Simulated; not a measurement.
# Bands of Li₃Pb₄ along high-symmetry lines

A slab with the composition Li₃Pb₄, 10.1 Å thick; a = 3.542 Å in the plane. These bands were computed with PBEsol and spin–orbit coupling (a plane-wave cutoff of 420 eV and 10 × 10 × 1 k-points). Zero is the Fermi level.

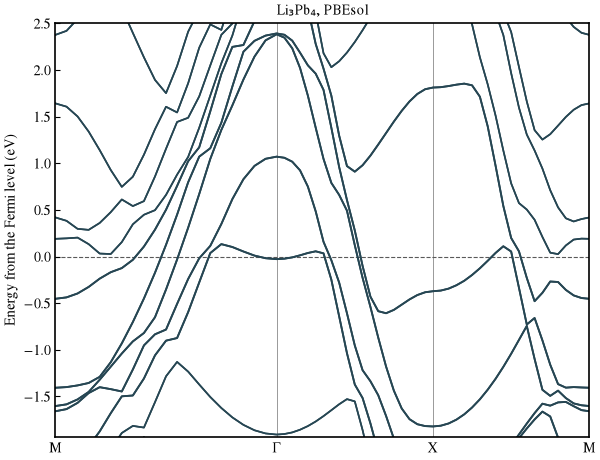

There is no gap: five bands pass through the Fermi level on the path, each holding both spins. The lowest of them runs from −2.67 eV at X to 0.13 eV between Γ and M (about 25 % of the way from Γ). Another, higher up, runs from −2.66 eV at X to 1.07 eV at Γ.

Cost of the run (SCF and bands, PBEsol, spin-orbit, Li3Pb4, 7 atoms, k-mesh 10×10×1, cutoff 420 eV): 4.5 min of wall time on 4 threads of AMD EPYC 7R43 (Zen 3), shared host.
